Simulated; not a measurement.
SiH₃F: single-point calculation

The run: single-point calculation of SiH₃F. Method and program: RKS wB97X-V/def2-TZVPPD.

The geometry comes from this level: PBE0-D4/def2-TZVP.

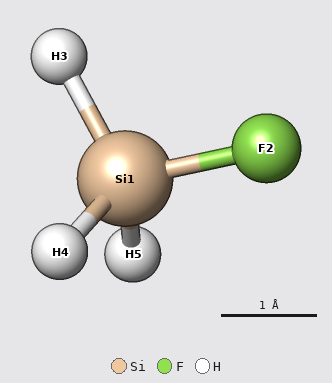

The structure as given in the input (ball-and-stick view, seen at a tilt; atoms are numbered from 1 in the order of the input).

## Input file
```yaml
crystal:
  periodic: [false, false, false]
  atoms:
    - {symbol: Si, position_ang: [-0.175366, -0.085264, -1.400715]}
    - {symbol: F, position_ang: [0.292196, 1.295317, -0.741185]}
    - {symbol: H, position_ang: [-1.381847, -0.559544, -0.683019]}
    - {symbol: H, position_ang: [0.929261, -1.063687, -1.266126]}
    - {symbol: H, position_ang: [-0.482079, 0.161043, -2.829307]}
basis:
  gaussian: {orbitals: "def2-TZVPPD.json"}
hamiltonian: {xc: {name: wB97X-V}}
```

Machine: 4 threads of Arm Neoverse V1, 23 GiB of memory available, shared host.

Launched with:
```bash
dft run in.yaml --threads 4 --pin off --events-out ev --progress --plain --max-ram 9574MiB
```

## Output
```
Functional definition: wB97X-V
  name "wB97X-V"
  cite "Mardirossian & Head-Gordon, Phys. Chem. Chem. Phys. 16, 9904 (2014) doi:10.1039/C3CP54374A"
  cite "Becke, J. Chem. Phys. 107, 8554 (1997) doi:10.1063/1.475007"
  cite "Vydrov & Van Voorhis, J. Chem. Phys. 133, 244103 (2010) doi:10.1063/1.3521275"
  parameter omega = 0.3/bohr
  parameter cx = 0.167
  parameter cx1 = 0.603
  parameter cx2 = 1.194
  parameter css0 = 0.556
  parameter css1 = -0.257
  parameter cos0 = 1.219
  parameter cos1 = -1.850
  parameter b = 6.0
  parameter c = 0.01
  exchange = spin_sum(e_x_unif_sr(omega)*poly(b97_u_x, 1 - cx, cx1, cx2)) + cx*exact_x_sr(omega) + exact_x_lr(omega)
  correlation = spin_sum(e_c_pw_same_spin*poly(b97_u_same, css0, css1))
      + integral(e_c_pw_opposite_spin*poly(b97_u_opposite, cos0, cos1)) + vv10(b, c)
689 factors; their error is unknown
200 factors; integrals over basis functions are off by at most 2.8e-5 eV
mean field evaluation 1: about -10642.7143 eV, gradient 3.0e1 eV
mean field evaluation 2: about -10642.4734 eV, gradient 3.6e1 eV
mean field evaluation 4: about -10644.0796 eV, gradient 2.7e-1 eV
mean field evaluation 8: about -10644.0954 eV, gradient 2.8e-2 eV
mean field -10644.09542761 eV, -391.1632921377 hartree, gradient 2.1e-5 eV, S^2 0.000000; 0 other end points of the search recorded, 0 dependent functions left out
reference -10644.09542550 eV, -391.1632920603 hartree; 13, 13 occupied and 126, 126 virtual orbitals, 689 factors
Total energy: -10644.09542550 eV, -391.1632920603 hartree
```

## Results in brief

```tsv
quantity	value
outcome	converged
total energy	−10644.0954 eV
SCF solution under orbital rotations	stable
wall time	1.9 s (CPU time 6.7 s)
peak memory	0.48 GiB
```
